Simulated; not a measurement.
Sn$_{2}$SbSe (interface cell)

Input

```
crystal:
  lattice:
    - [4.2267574246, 0.0, 0.0]
    - [0.0, 5.9775376748, 0.0]
    - [21.1007004411, 29.8431427932, 21.4976371068]
  atoms:
    - { symbol: Sn, position: [0.383890214, 0.3838814747, 0.0232583701] }
    - { symbol: Se, position: [0.383890214, 0.8838814747, 0.0232583701] }
    - { symbol: Sn, position: [0.3931223139, 0.3930766356, 0.1215658586] }
    - { symbol: Se, position: [0.3931223139, 0.8930766356, 0.1215658586] }
    - { symbol: Sn, position: [0.4023544137, 0.4022717965, 0.2198733471] }
    - { symbol: Se, position: [0.4023544137, 0.9022717965, 0.2198733471] }
    - { symbol: Sn, position: [0.4115865136, 0.4114669575, 0.3181808355] }
    - { symbol: Se, position: [0.4115865136, 0.9114669575, 0.3181808355] }
    - { symbol: Sn, position: [0.4208186135, 0.4206621184, 0.416488324] }
    - { symbol: Se, position: [0.4208186135, 0.9206621184, 0.416488324] }
    - { symbol: Sn, position: [0.4208186135, 0.4206621184, 0.516488324] }
    - { symbol: Sb, position: [0.4208186135, 0.9206621184, 0.516488324] }
    - { symbol: Sn, position: [0.4115865136, 0.4114669575, 0.6181808355] }
    - { symbol: Sb, position: [0.4115865136, 0.9114669575, 0.6181808355] }
    - { symbol: Sn, position: [0.4023544137, 0.4022717965, 0.7198733471] }
    - { symbol: Sb, position: [0.4023544137, 0.9022717965, 0.7198733471] }
    - { symbol: Sn, position: [0.3931223139, 0.3930766356, 0.8215658586] }
    - { symbol: Sb, position: [0.3931223139, 0.8930766356, 0.8215658586] }
    - { symbol: Sn, position: [0.383890214, 0.3838814747, 0.9232583701] }
    - { symbol: Sb, position: [0.383890214, 0.8838814747, 0.9232583701] }
basis:
  ecutwfc: 420
kpoints:
  mp_grid: { grid: [8, 6, 2] }
hamiltonian:
  xc: pbe
  dispersion: d3bj
scf:
  occupations: { method: gaussian, width: 0.1 }
output:
  forces: true
  stress: true
  eigenvalues: true
  populations: true
  write_density: true
  write_potential: true
  elf: true
  volumetric_format: npy
relax:
  adjacent_minimum: "off"
  f_tol: 0.02
  max_steps: 70
  cell: { fix: [a, b, gamma], stress_tol: 0.15 }
```

Command:

```sh
dft run input.yaml --threads 2 --pin off --max-ram 5120MiB --backend cpu --events-out ev --progress --plain --runs-dir out
```

The fields are those of the run's last geometry, not of the input's.

Computed without spin polarisation.

Method: DFT PBE+D3(BJ), scalar-relativistic, plane waves, PAW.

In a PAW calculation such maps are meaningful between the atoms, not at the nuclei.

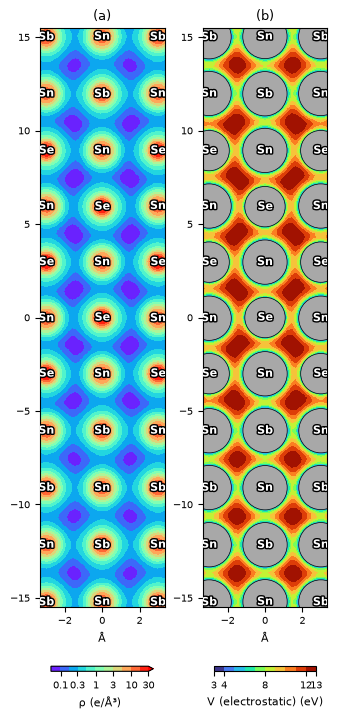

Figure 1. (a) valence electron density; (b) electrostatic potential (local pseudopotential plus Hartree) felt by an electron on the (100) plane of the calculation cell. Grey discs cover the atomic cores in the potential map.

Interpret the plot.

Answer.
- The section cuts through Sn, Se and Sb sites.
- Sn–Se (2.97 Å): ρ at the midpoint is about 0.24 e/Å³.
- Sn–Sb (2.99 Å): the density is about 0.28 e/Å³ at the midpoint.
- Sn–Se (3.01 Å): ρ at the midpoint is about 0.23 e/Å³.
- Sn–Sb (3.03 Å): ρ is about 0.27 e/Å³ halfway.
- Sn–Se (3.05 Å): ρ at the midpoint is about 0.21 e/Å³.
- Between the atoms the lowest density in this plane is 0.05 e/Å³.
- Outside the cores the potential energy rises away from the atoms and is highest about 2.0 Å from the nearest atoms; its zero is arbitrary.

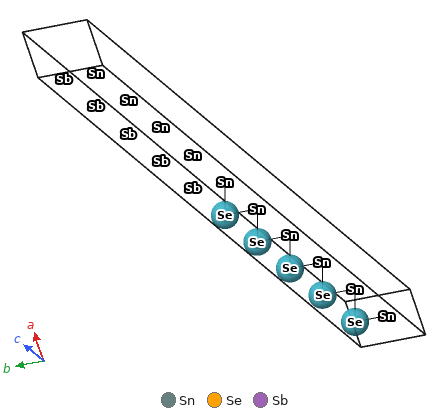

Figure 2. Isosurface of the ELF at 0.7 (cyan), seen at an oblique angle. Core shells and regions of very low density are left out. Sticks mark near contacts.

Where are the electrons localised?

Answer. At this value the surface marks out five regions wrapped around Se (the valence shell of each), counted in one cell of 20 atoms. Regions shared between cells count once. Along the contacts the grid gives the following. Sn–Se (2.96 Å): the ELF is about 0.40 at the midpoint and 0.30 at its lowest between the atoms. Sn–Sb (2.99 Å): the ELF reaches about 0.60 near the midpoint.

Does the calculation make it a metal, or give it a gap?

Answer. It is gapless in this calculation (a metal or semimetal).

Time and hardware: the PBE+D3(BJ) cell relaxation behind this (20 atoms in its input) took 21 min of wall time on 2 threads of Intel Xeon Platinum 8488C (Sapphire Rapids), with a peak memory of 3.7 GiB. The host was shared with other jobs. The program was a development build.
